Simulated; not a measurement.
# Relaxation around H on the Br site in KBr

H on the Br site in KBr, a crystal with space group Fm3̄m: charge state +1, in a supercell of 54 atoms whose total spin moment was set to 1 μB. The atoms were relaxed with PBEsol.

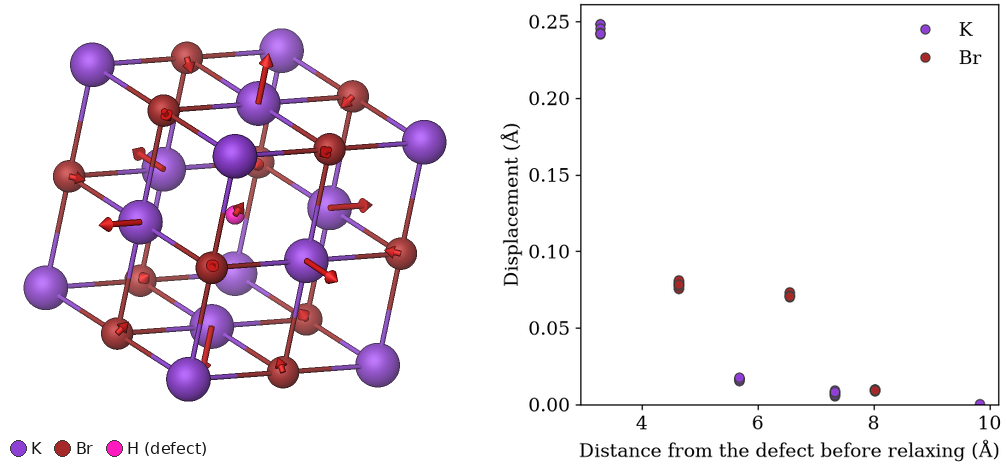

Left: the surroundings of the defect before relaxing, with arrows 6 times as long as the displacements. Right: how far each other atom moves.

The nearest neighbours of the H atom are six K. Their distance from it grows from 3.27 to 3.52 Å on average. They don't all do so alike: afterwards they lie between 3.47 and 3.57 Å away. The largest displacement of another atom is 0.25 Å; beyond 6.9 Å, half the shortest distance between a defect and its periodic image, no atom moves by more than 0.01 Å.

The run (relaxation of atoms, PBEsol, spin-polarised, K27HBr26, 54 atoms, charge +1, k-mesh 1×1×1, cutoff 420 eV) took 4.4 min on 8 threads of Arm Neoverse N1, shared host.
